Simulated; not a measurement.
Read the following structure.

```cif
data_structure
_symmetry_space_group_name_H-M 'I 4/m c m'
_symmetry_Int_Tables_number 140
_cell_length_a 7.6736
_cell_length_b 7.6736
_cell_length_c 6.2780
_cell_angle_alpha 90.000
_cell_angle_beta 90.000
_cell_angle_gamma 90.000
_cell_volume 369.68
loop_
_atom_site_label
_atom_site_type_symbol
_atom_site_symmetry_multiplicity
_atom_site_Wyckoff_symbol
_atom_site_fract_x
_atom_site_fract_y
_atom_site_fract_z
_atom_site_occupancy
Ge1 Ge 4 a 0.00000 0.00000 0.75000 1
Th1 Th 8 h 0.33517 0.16483 0.00000 1
```

What does this file describe?

Answer. The stoichiometry is Th$_{2}$Ge. The atoms follow space group I4/mcm (No. 140); the Bravais lattice is body-centred tetragonal. There are 12 atoms in the cell: 8 Th, 4 Ge. About every Ge there are eight Th at 3.27 Å. Each Th atom is coordinated by four Ge at 3.27 Å. The bonds build a three-dimensional framework.

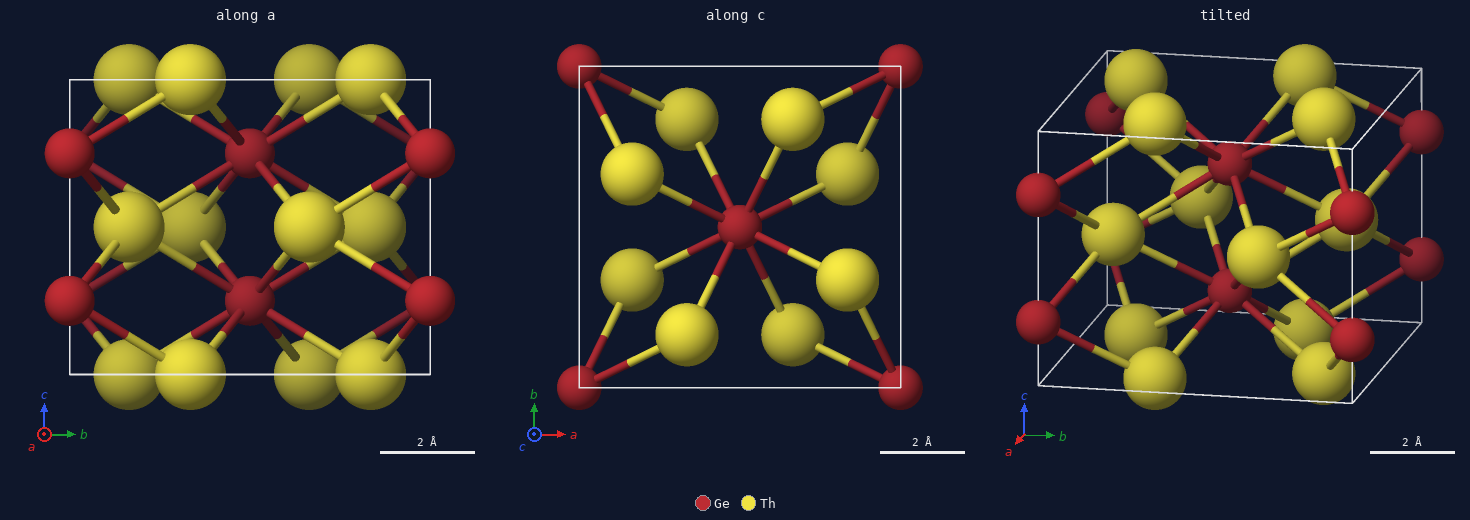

Shown here is a ball-and-stick view of the crystal, taken along the a axis, along the c axis and slightly off an axis. The lines enclose the conventional unit cell; boundary atoms appear with their images.

The initial geometry was a structure listed in the Materials Project. It was relaxed with the program, DFT PBEsol, scalar-relativistic, plane waves, PAW under a constraint or pressure on the cell, so some stress remains.

At this level of theory the cell isn't at rest (stretched, at -9 GPa), so its distances can differ from those at equilibrium, the more so the softer the solid.

The PBEsol fixed-volume relaxation behind this (6 atoms in its input) took 8.1 s on 4 threads of Arm Neoverse V1, with a peak memory of 0.65 GiB. Launch command: `dft run input.yaml --threads 4 --pin off --max-ram 8192MiB --backend cpu --events-out ev --progress --plain --runs-dir out`. The host was shared, so the time is rough. The program was a development build.
